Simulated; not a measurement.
**NiTe₂: single-point calculation**

System: NiTe₂ (P-3m1, 6 atoms in the cell).
Method: DFT PBE+U+D3(BJ), scalar-relativistic, plane waves, PAW, Ueff = 6.2 eV on Ni d, spin-polarised.

The structure derives from an entry of the Crystallography Open Database. Figures and captions count atoms from 1; the log counts them from 0 in places.

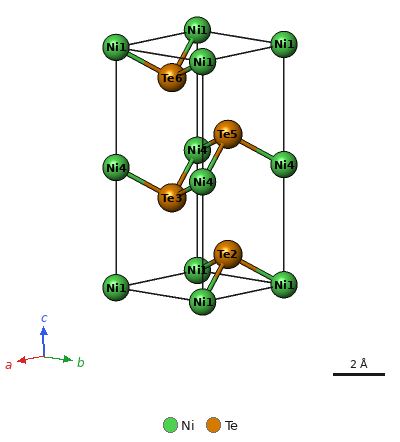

Figure 1. The structure as given in the input (ball-and-stick view of the cell of the calculation, seen at an oblique angle; atoms are numbered from 1 in the order of the input).

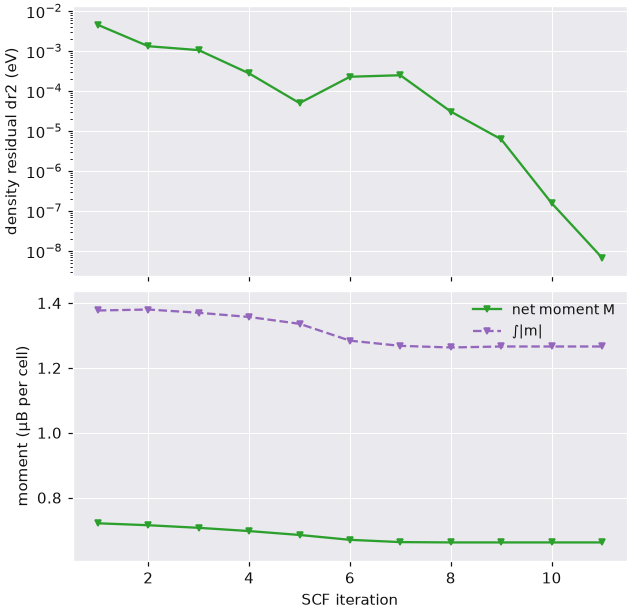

Figure 2. Convergence of the self-consistent field: density residual dr2 and magnetic moment against the SCF iteration. The residual comes down, with one marked jump up, by a factor of about 5, at step 6. The net moment stays at 0.7 μB per cell.

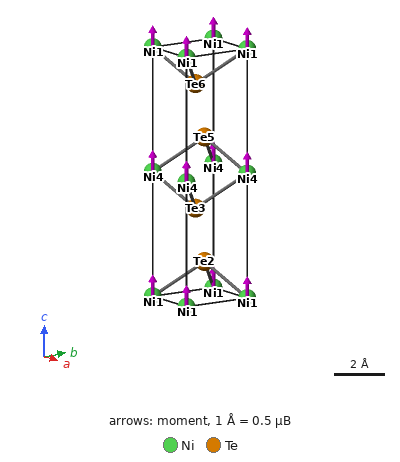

Figure 3. Magnetic moments of the sites as pink arrows (ball-and-stick view of the cell of the calculation, seen slightly off an axis; atoms are numbered from 1 in the order of the input); small moments hardly show. The run is collinear, so the axis drawn is arbitrary. Site moments: Ni1, Ni4 (0.44 μB). They are counted near the atoms and needn't add up to the moment of the cell.

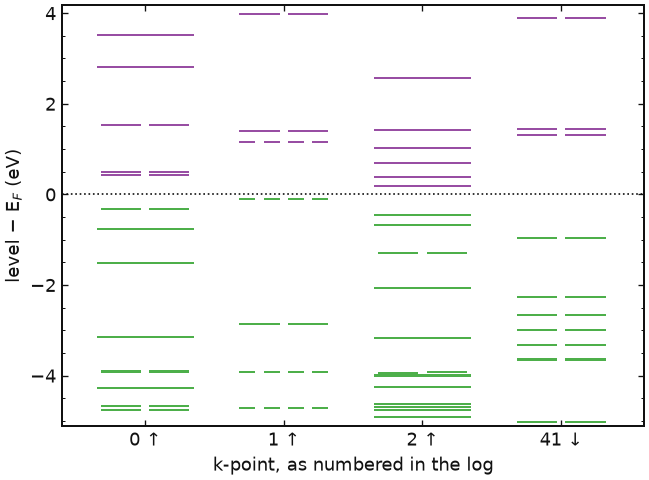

Figure 4. Kohn–Sham levels near the Fermi level (dotted) at the few k-points that the log prints; levels within 0.02 eV of each other stand side by side. The system is metallic on the full mesh.

The input that produced these results follows, with the program's output.

## The input
```yaml
crystal:
  lattice:
    - [3.8578797758, 4.10866e-05, 5.36412e-05]
    - [-1.9289043061, 3.3409602609, 0.0]
    - [0.0001467127, 8.47046e-05, 10.1001432525]
  atoms:
    - { symbol: Ni, position: [0.0, 0.0, 0.0], spin: 4.0 }
    - { symbol: Te, position: [0.3333236015, 0.6666618007, 0.1300990428] }
    - { symbol: Te, position: [0.6666763985, 0.3333381993, 0.3699009572] }
    - { symbol: Ni, position: [0.0, 0.0, 0.5], spin: 4.0 }
    - { symbol: Te, position: [0.3333236015, 0.6666618007, 0.6300990428] }
    - { symbol: Te, position: [0.6666763985, 0.3333381993, 0.8699009572] }
basis:
  ecutwfc: 420
  ecutrho_ratio: 4
kpoints:
  mp_grid: { grid: [8, 8, 2] }
hamiltonian:
  xc: pbe
  hubbard: { sites: [{ species: Ni, l: d, u_eff: 6.2 }] }
  dispersion: d3bj
scf:
  occupations: { method: gaussian, width: 0.05 }
  lower_state_search: "off"
output:
  forces: true
  stress: true
  eigenvalues: true
  populations: true
  hubbard: { sites: [{ species: Ni, l: d }] }
magnetization:
  spin_polarized: true
checkpoint:
  read: start.run
  write: ck
  compress: false
  write_wavefunctions: false
  write_every: 100000
```

Launch command:
```bash
dft run input.yaml --threads 8 --pin off --max-ram 22528MiB --backend cpu --events-out ev --progress --plain --runs-dir out
```

## Output
```
Warning: 8 symmetry operations that the atoms keep within the bar at which the run's group was sought (crystal.symmetry.tolerance 1.0e-5, or twice it) were not taken beside the 8 unitary ones that the detection took (of a slab, those that keep its plane). If the more symmetric cell is meant, write the vectors of crystal.lattice to more decimals, or, with the positions in fractional coordinates, give it by lengths and angles (which lays the cell in the standard orientation, to which the deck's other Cartesian keys then refer), with the lengths that are meant to be equal typed equal, the angles likewise, and each angle that the symmetry fixes typed at its exact value (of a frozen-density pass: in the run whose state it reads). The detection then takes those 8 too, where the atoms keep them as a group. The lattice (crystal.lattice as typed, or as saved on a frozen-density pass laid at its state's geometry) misses each of them by more than the tolerance, the farthest off changing a squared length by the fraction 7.1e-5. The run does not impose them: its cell is that one, or, where this deck is also told that its lattice was moved onto its group, that cell laid onto the operations that were taken. If the cell is strained on purpose, what lies past the tolerance is rightly left out.
Ni: projections on atomic orbitals take those of the free atom [Ne] 3s2 3p6 3d8 4s2, of charge +0.00 (hamiltonian.pseudopotentials.projection_atoms); the dataset's partial waves leave at most 1.6e-6 of an orbital's norm unspanned inside its sphere
Te: projections on atomic orbitals take those of the free atom [Kr] 4d10 5s2 5p4, of charge +0.00 (hamiltonian.pseudopotentials.projection_atoms); the dataset's partial waves leave at most 7.8e-6 of an orbital's norm unspanned inside its sphere
Engine: dft, x86_64-unknown-linux-gnu
Pseudopotentials: kind: paw
Pseudopotential: Ni, paw, valence charge 18, recommended cutoff 420 eV (normal), Ni.paw
Pseudopotential: Te, paw, valence charge 16, recommended cutoff 420 eV (normal), Te.paw
Functional definition: PBE
  parameter kappa = 0.804
  parameter beta = 0.06672455060314922
  exchange = pbe_x(kappa = kappa, mu = beta*pi^2/3)
  correlation = pbe_c(beta = beta)
Crystal: 6 atoms, lattice volume = 130.182 Å³
Basis set: ecut = 420 eV, 2553 PW (Γ), exchange–correlation on 54×54×144 points (8 copies of the dense FFT grid, shifted against one another)
Bands: 65, of which v1, the nominal top of the filled ones, is band 50 counted from 1 (49 counted from 0)
Symmetry: 8 space group operations
Space group: C2/m (ITA 12), of the structure as read, at distance tolerance 5.1e-5 Å
Magnetic group: BNS 12.58 (UNI 65), of the structure as read, at distance tolerance 5.1e-5 Å
k-points: 42 of 128
Non-local potential: Ni, projectors of the file, l = 0: 3, l = 1: 2, l = 2: 3, l = 3: 1
Non-local potential: Te, projectors of the file, l = 0: 2, l = 1: 2, l = 2: 2, l = 3: 2
PAW form: soft (Blöchl's): semilocal exchange-correlation on the pseudo side does not see the compensation charge
PAW one-centre angular grid: Ni, 590 points (default); XC on 64 Gauss nodes
PAW one-centre angular grid: Te, 590 points (default); XC on 64 Gauss nodes
Initial density: read from a saved state, or passed on in memory by an earlier SCF of this step, an earlier step, the calling program or the single point that the run made first
Stability of the state it starts from, as read at its close in the collinear treatment: not read negative (Ritz values of 1 − χ₀K, real part plus size of imaginary part, from 0.27 to 0.31, by its mixing steps under the symmetry group of the SCF that read it); its run was given moments
Starting moments: Σ|m| = 8 μB on 2 of 6 sites; this step starts from the density that it was given
Initial wavefunctions: pseudopotential atomic-orbital guess
Functional: x = pbe(κ = 0.804, μ = 0.2195149727645171), c = pbe(β = 0.06672455060314922)
iter 1 solved again at ethr=5.63e-6 eV; its pass at ethr=3.10e-3 eV (dr2=5.63e-3 eV) is discarded
SCF iter   1: F=—  HF=-39598.273603 eV  |F-HF|=—  |Δ(HF+E_count)|=         —  Δρ=1.97e-3 (↑8.84e-4 ↓1.97e-3)  dr2=4.59e-3  dr2_m=1.64e-3  M=0.721 μB ∫|m|=1.377 μB  β_m=0.30  ethr=5.63e-6  ⟨swp⟩=2.8  Hψ=34018  notcnv=0
preconditioner: auto → Kerker (q_TF=auto, 2.611 Å⁻¹)  [metal: Δε(μ)=0.024 eV  Ē_g=10.581 eV  σ=0.050 eV  W_gap=0.25  n_scr=38 (ndim 8)  ℏωp=21.6 eV  f_vac=0.007  D(μ)=3.04/eV (n_scr^D=24)]
spin=Collinear: Kerker preconditioning applied to the charge; magnetization (m = ρ↑ − ρ↓) channel mixes plain (no charge-response kernel on spin).
SCF iter   2: F=—  HF=-39598.273716 eV  |F-HF|=—  |Δ(HF+E_count)|=   1.13e-4  Δρ=1.10e-3 (↑1.10e-3 ↓7.04e-4)  dr2=1.34e-3  dr2_m=8.35e-4  M=0.715 μB ∫|m|=1.380 μB  β_m=0.38  ethr=4.59e-6  ⟨swp⟩=2.0  Hψ=6469  notcnv=0
SCF iter   3: F=—  HF=-39598.273942 eV  |F-HF|=—  |Δ(HF+E_count)|=   2.25e-4  Δρ=1.06e-3 (↑6.23e-4 ↓1.06e-3)  dr2=1.07e-3  dr2_m=7.21e-4  M=0.707 μB ∫|m|=1.370 μB  β_m=0.28  ethr=1.34e-6  ⟨swp⟩=2.0  Hψ=5961  notcnv=0
SCF iter   4: F=—  HF=-39598.274191 eV  |F-HF|=—  |Δ(HF+E_count)|=   2.49e-4  Δρ=5.99e-4 (↑5.24e-4 ↓5.99e-4)  dr2=2.80e-4  dr2_m=3.48e-4  M=0.697 μB ∫|m|=1.357 μB  β_m=0.37  ethr=1.07e-6  ⟨swp⟩=1.7  Hψ=5939  notcnv=0
SCF iter   5: F=—  HF=-39598.274461 eV  |F-HF|=—  |Δ(HF+E_count)|=   2.70e-4  Δρ=4.17e-4 (↑4.17e-4 ↓2.39e-4)  dr2=5.06e-5  dr2_m=1.19e-4  M=0.685 μB ∫|m|=1.336 μB  β_m=0.73  ethr=2.80e-7  ⟨swp⟩=3.0  Hψ=9466  notcnv=0
SCF iter   6: F=—  HF=-39598.274758 eV  |F-HF|=—  |Δ(HF+E_count)|=   2.98e-4  Δρ=3.73e-4 (↑7.48e-5 ↓3.73e-4)  dr2=2.31e-4  dr2_m=3.10e-5  M=0.670 μB ∫|m|=1.284 μB  β_m=0.87  ethr=5.06e-8  ⟨swp⟩=2.6  Hψ=9884  notcnv=0
SCF iter   7: F=—  HF=-39598.274792 eV  |F-HF|=—  |Δ(HF+E_count)|=   3.37e-5  Δρ=3.13e-4 (↑1.52e-4 ↓3.13e-4)  dr2=2.52e-4  dr2_m=8.30e-6  M=0.663 μB ∫|m|=1.268 μB  β_m=0.86  ethr=5.06e-8  ⟨swp⟩=3.0  Hψ=9640  notcnv=0
SCF iter   8: F=—  HF=-39598.274769 eV  |F-HF|=—  |Δ(HF+E_count)|=   2.30e-5  Δρ=1.21e-4 (↑6.20e-5 ↓1.21e-4)  dr2=3.11e-5  dr2_m=1.11e-6  M=0.662 μB ∫|m|=1.263 μB  β_m=0.93  ethr=5.06e-8  ⟨swp⟩=2.0  Hψ=9572  notcnv=0
SCF iter   9: F=—  HF=-39598.274768 eV  |F-HF|=—  |Δ(HF+E_count)|=   7.76e-7  Δρ=4.97e-5 (↑3.03e-5 ↓4.97e-5)  dr2=6.30e-6  dr2_m=1.25e-7  M=0.662 μB ∫|m|=1.266 μB  β_m=0.97  ethr=3.11e-8  ⟨swp⟩=1.5  Hψ=5934  notcnv=0
SCF iter  10: F=—  HF=-39598.274768 eV  |F-HF|=—  |Δ(HF+E_count)|=   4.62e-7  Δρ=7.86e-6 (↑3.15e-6 ↓7.86e-6)  dr2=1.60e-7  dr2_m=9.00e-9  M=0.662 μB ∫|m|=1.266 μB  β_m=0.98  ethr=6.30e-9  ⟨swp⟩=2.0  Hψ=6524  notcnv=0
SCF iter  11: F=-39598.274768 eV  HF=-39598.274768 eV  |F-HF|=2.63e-9  |Δ(HF+E_count)|=   3.10e-8  Δρ=1.71e-6 (↑8.32e-7 ↓1.71e-6)  dr2=6.87e-9  dr2_m=9.11e-10  M=0.662 μB ∫|m|=1.266 μB  ethr=1.00e-10  ⟨swp⟩=4.6  Hψ=16469  notcnv=0
SCF 1 converged in 11 iterations: F = -39598.274768 eV  dr2 = 6.87e-9
  greatest PAW one-centre occupation: 1.002 electrons in one spin orbital (limit 2), on the Ni atom at site 3 (counted from 0), in its partial waves of l = 1
SCF converged after 11 iterations
Magnetization: 0.6623 μB (50.3311 up, 49.6689 down)
Absolute magnetization: 1.2723 μB (∫|ρ↑−ρ↓|, with the PAW one-centre terms)
Spin contamination: 0.1884 ħ² per cell (⟨S²⟩ above its minimum at these occupations)
Per-site moments (μB) at R_I (Å): [(0.4440077361926238, 1.066743366282755), (-0.029431574464041623, 1.0667433662827552), (-0.029431574464041727, 1.0667433662827552), (0.44400773619262407, 1.0667433662827552), (-0.02943157446404161, 1.0667433662827552), (-0.02943157446404171, 1.066743366282755)]
Free energy (F): -39598.274768 eV
Harris-Foulkes:  -39598.274768 eV  (|F-HF|=2.63e-9)
Internal energy: -39598.271731 eV  (E = F + TS)
E sigma→0 (E₀):  -39598.273250 eV
Entropy (-TS):   -0.003036 eV (-0.506 meV/atom)
Fermi energy:    12.945738 eV
--- Per-component energies (eV) ---
  E_band       = -1565.863289
  E_kinetic    = 1299.375763
  E_local      = -13453.336420  (includes V_loc(G=0)·N_el)
  E_nonlocal   = 50.017262
  E_hartree    = 6911.859364
  E_xc         = -668.505597
  E_vxc        = -637.813434  (∫ρ·V_xc dr)
  E_hubbard    = 4.801740  (on-site DFT+U / exact-exchange correction)
  E_vhub       = -46.159994  (the Hubbard potential's part of the band-sum identity)
  E_paw        = -21926.373441  (= ΣΔE_a)
  E_vpaw       = -2601.659530  (= ΣTr[D̂ρ^β])
  E_aug_tail   = 0.000270  (compensation charges beyond the density's cutoff)
  E_ewald      = -11813.041733
  E_disp       = -3.068940  (pairwise vdW)
  E_smearing   = -0.003036  (= −TS)
  E_closure    = -0.000000  (closes the sum)
  Σ components = -39598.274768   (vs F -39598.274768, Δ=0.00e0)
--- Forces (eV/Å), atoms counted from 1 ---
  atom   1  Ni    -0.00000000     0.00000000    -0.00000000
  atom   2  Te     0.00004989     0.00002880     0.05582995
  atom   3  Te    -0.00004989    -0.00002880    -0.05582995
  atom   4  Ni     0.00000000    -0.00000000     0.00000000
  atom   5  Te     0.00004989     0.00002880     0.05582995
  atom   6  Te    -0.00004989    -0.00002880    -0.05582995
  max |Σ_I F_I| component: 6.94e-18 eV/Å
--- Stress (GPa, compression-positive) ---
        0.211526      -0.000409      -0.000608
       -0.000409       0.211998      -0.000351
       -0.000608      -0.000351       0.313842
  P = ⅓ Tr σ = 0.2458 GPa (2.458 kbar)
--- Band table (eV; the first three rows and the last of 84) ---
  k-point 0 ↑: bands = ["-89.2841", "-89.2841", "-49.7475", "-49.7474", "-49.7473", "-49.7473", "-49.6791", "-49.6791", "-24.2791", "-24.2791", "-24.2771", "-24.2758", "-24.2708", "-24.2698", "-24.2693", "-24.2692", "-24.2610", "-24.2610", "-24.2448", "-24.2448", "-24.2294", "-24.2294", "-24.2289", "-24.2289", "-24.2276", "-24.2276", "-24.2244", "-24.2244", "-0.9325", "0.2729", "0.4960", "2.9143", "6.5820", "8.1769", "8.1769", "8.2626", "8.2627", "8.6815", "9.0142", "9.0142", "9.0409", "9.0409", "9.8063", "11.4192", "12.1786", "12.6156", "12.6160", "13.3615", "13.3618", "13.4358", "13.4358", "14.4826", "14.4828", "15.7549", "16.4677", "17.9194", "18.4796", "18.4798", "18.7000", "19.1279", "19.7330", "19.7334", "20.4793", "20.4797", "20.8655"]
  k-point 1 ↑: bands = ["-89.2841", "-89.2841", "-49.7475", "-49.7475", "-49.7473", "-49.7473", "-49.6791", "-49.6791", "-24.2765", "-24.2765", "-24.2757", "-24.2757", "-24.2757", "-24.2757", "-24.2703", "-24.2703", "-24.2519", "-24.2519", "-24.2519", "-24.2519", "-24.2284", "-24.2284", "-24.2284", "-24.2284", "-24.2262", "-24.2262", "-24.2262", "-24.2262", "-0.5987", "-0.5987", "1.8564", "1.8564", "7.8019", "7.8019", "8.2191", "8.2191", "8.2191", "8.2191", "9.0273", "9.0273", "9.0273", "9.0273", "10.0862", "10.0862", "12.8370", "12.8370", "12.8373", "12.8373", "14.0964", "14.0964", "14.0965", "14.0965", "14.3355", "14.3355", "16.9289", "16.9289", "19.0027", "19.0027", "19.0030", "19.0030", "19.1608", "19.1608", "21.2423", "21.2423", "21.2426"]
  k-point 2 ↑: bands = ["-89.2841", "-89.2841", "-49.7475", "-49.7475", "-49.7474", "-49.7474", "-49.6791", "-49.6791", "-24.2796", "-24.2786", "-24.2773", "-24.2762", "-24.2720", "-24.2698", "-24.2693", "-24.2670", "-24.2603", "-24.2595", "-24.2462", "-24.2443", "-24.2300", "-24.2293", "-24.2278", "-24.2278", "-24.2271", "-24.2268", "-24.2248", "-24.2239", "-0.7562", "0.4341", "0.6205", "2.8859", "6.7766", "8.0205", "8.1805", "8.2425", "8.3213", "8.7038", "8.9431", "8.9674", "9.0104", "9.0150", "9.7699", "10.8732", "11.6456", "11.6458", "12.2704", "12.4860", "13.1263", "13.3297", "13.6359", "13.9757", "14.3564", "15.5124", "17.4124", "17.7294", "18.7818", "19.0163", "19.3064", "19.3139", "19.9232", "19.9489", "20.1220", "20.9696", "21.3017"]
  k-point 41 ↓: bands = ["-88.7193", "-88.7193", "-49.2012", "-49.2012", "-49.2008", "-49.2008", "-49.1247", "-49.1247", "-24.2863", "-24.2863", "-24.2846", "-24.2846", "-24.2831", "-24.2831", "-24.2700", "-24.2700", "-24.2606", "-24.2606", "-24.2550", "-24.2550", "-24.2337", "-24.2337", "-24.2296", "-24.2296", "-24.2275", "-24.2275", "-24.2239", "-24.2239", "1.2218", "1.2218", "1.9570", "1.9570", "6.6452", "6.6452", "7.9214", "7.9214", "9.2811", "9.2811", "9.3057", "9.3057", "9.6305", "9.6305", "9.9554", "9.9554", "10.2924", "10.2924", "10.6892", "10.6892", "11.9913", "11.9913", "14.2533", "14.2533", "14.3931", "14.3931", "16.8425", "16.8425", "17.4447", "17.4447", "21.0661", "21.0661", "21.6419", "21.6419", "23.4734", "23.4734", "24.0113"]
Occupation matrices written to [file]
--- Löwdin populations: 6 sites ---
  site symbol       q [e]    m [muB]
     0     Ni     17.6796     0.4255
     1     Te     16.0083    -0.0422
     2     Te     16.0083    -0.0422
     3     Ni     17.6796     0.4255
     4     Te     16.0083    -0.0422
     5     Te     16.0083    -0.0422
  spilling = 0.006077 (of n_electrons = 100.000000)
--- Occupation matrices: 2 shells (run DFT+U table (all-electron-ortho-atomic); ε = 1.62e-3) ---
  Ni0 d_3D: site group C2h (2/m)
  Ni0 d_3D up     Tr n = 4.7154  λ = 0.893 0.893 0.975 0.977 0.977  [2× xz 0.30 Ag(0.50) | 3× z2 0.33 Ag(0.67)]
  Ni0 d_3D dn     Tr n = 4.2787  λ = 0.680 0.680 0.971 0.974 0.974  [2× yz 0.33 Ag(0.50) | z2 1.00 Ag(1.00) | 2× x2-y2 0.33 Ag(0.50)]
  Ni3 d_3D: site group C2h (2/m)
  Ni3 d_3D up     Tr n = 4.7154  λ = 0.893 0.893 0.975 0.977 0.977  [2× xz 0.30 Ag(0.50) | 3× z2 0.33 Ag(0.67)]
  Ni3 d_3D dn     Tr n = 4.2787  λ = 0.680 0.680 0.971 0.974 0.974  [2× yz 0.33 Ag(0.50) | z2 1.00 Ag(1.00) | 2× x2-y2 0.33 Ag(0.50)]
  Tr n, λ and their labels are of the run-group-symmetrised matrices; stabiliser: 8 of 16 elements of G0×{1,Θ} (closed), max defect 1.9e-15 at τ = 3.4e-4
```

## Summary

- outcome: converged
- space group (tolerance 0.01 Å): P-3m1 (164)
- electrons treated: 100
- free energy: −39598.2748 eV
- Fermi energy: 12.946 eV
- gap on the k-point mesh: none (metallic)
- net moment of the cell: 0.66 μB
- integrated absolute moment: 1.27 μB
- pressure: 0.25 GPa
- largest force (length of the vector): 0.056 eV/Å
- hardware: 8 threads of Intel Xeon @ 2.50GHz (Skylake/Cascade Lake), 64 GiB of memory available, shared host
- wall time: 8.2 s (CPU time 56 s)
- peak memory: 1.2 GiB

## Notes

The program warns: near-symmetries of the structure were not used.
